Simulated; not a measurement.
## Single-point calculation, with input and output: Ti4S3 (charge +1)

Ti4S3, charge +1, multiplicity 2, computed with UHF-MP2, frozen core/def2-TZVP.

The geometry comes from this level: PBE-D4/def2-SVP.

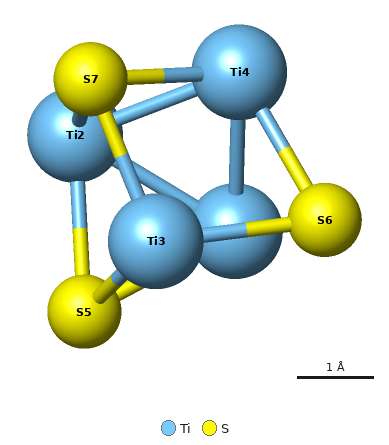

Fig. 1: The structure (ball-and-stick view, seen at a tilt; atoms are numbered from 1 in the order of the input). Sticks mark near contacts.

### Input
```yaml
crystal:
  periodic: [false, false, false]
  atoms:
    - {symbol: Ti, position_ang: [0.714851, -1.547268, 0.326994]}
    - {symbol: Ti, position_ang: [1.291011, 0.857382, 0.788314]}
    - {symbol: Ti, position_ang: [-0.518586, 0.365556, -1.271429]}
    - {symbol: Ti, position_ang: [-0.964260, -0.046765, 1.442622]}
    - {symbol: S, position_ang: [1.743158, -0.166315, -1.292890]}
    - {symbol: S, position_ang: [-1.554478, -1.491253, -0.333132]}
    - {symbol: S, position_ang: [-0.711706, 2.028673, 0.339532]}
basis:
  gaussian: {orbitals: def2-TZVP, initial_orbitals: start.molden}
total_charge: 1
magnetization: {spin_polarized: true, initial_magnetization: 1}
correlation: {method: mp2}
scf: {omitted_lower_state_checks: [starts]}
output: {orbitals: {seedname: orbitals}}
```

Run on 4 threads of Arm Neoverse V2, 23 GiB of memory available, shared host.

Command:
```bash
dft run in.yaml --threads 4 --pin off --events-out ev --progress --plain --max-ram 6963MiB
```

### Output
```
Functional definition: HF
  name "HF"
  cite "Fock, Z. Phys. 61, 126 (1930) doi:10.1007/BF01340294"
  parent pbe
  exchange = exact_x
  correlation = 0
these checks for a lower state are left out or cut short: starts
2250 factors; integrals over basis functions are off by at most 1.1e-3 eV
mean field evaluation 1: about -124789.8447 eV, gradient 3.7e1 eV
mean field evaluation 2: about -124794.4236 eV, gradient 6.7e0 eV
mean field evaluation 4: about -124797.8679 eV, gradient 3.5e0 eV
mean field evaluation 8: about -124798.7489 eV, gradient 1.6e0 eV
mean field evaluation 16: about -124799.6627 eV, gradient 8.7e-1 eV
mean field evaluation 32: about -124799.6731 eV, gradient 3.0e-6 eV
mean field -124799.67310291 eV, -4586.3033942754 hartree, gradient 3.0e-6 eV, S^2 4.416962; 0 other end points of the search recorded, 0 dependent functions left out
35 core orbitals not correlated: weight in the atoms' cores, before any rotation towards them, 1.000 or more for the frozen orbitals, at most 0.000 for the correlated occupied ones
reference -124799.67310291 eV, -4586.3033942754 hartree; 33, 32 occupied and 223, 224 virtual orbitals, 2250 factors
second order -46.07231780 eV of doubles, -0.00000000 eV of singles
Total energy: -124845.74542071 eV, -4587.9965207254 hartree
Checks for a lower state left out: starts
```

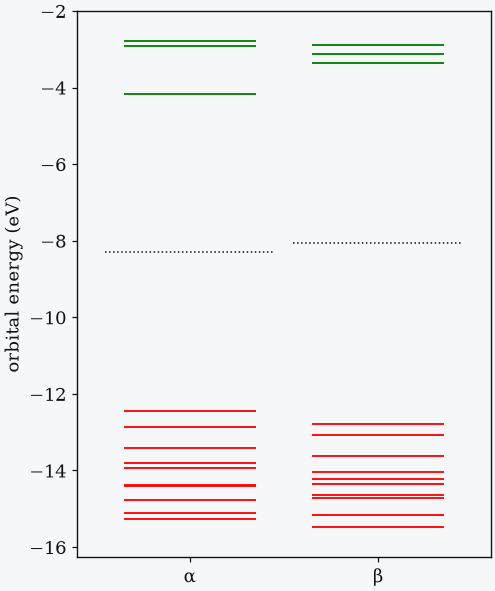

Fig. 2: Orbital energies near the frontier for α and β spins; the dotted line parts filled from empty levels, and levels within 0.02 eV of each other stand side by side. α: highest filled −12.44 eV, lowest empty −4.17 eV, 8.27 eV apart; β: highest filled −12.77 eV, lowest empty −3.35 eV, 9.42 eV apart.

### Key numbers

- outcome: converged
- total energy: −124845.7454 eV
- mean-field energy: −124799.6731 eV
- ⟨S²⟩: 4.417
- SCF solution under orbital rotations: stable
- HOMO (either spin): −12.44 eV
- LUMO (either spin): −4.17 eV
- wall time: 1.9 min (CPU time 7.6 min)
- peak memory: 2.4 GiB

### Remarks

⟨S²⟩ is 4.42 against 0.75 for a pure state: the solution is spin-contaminated.
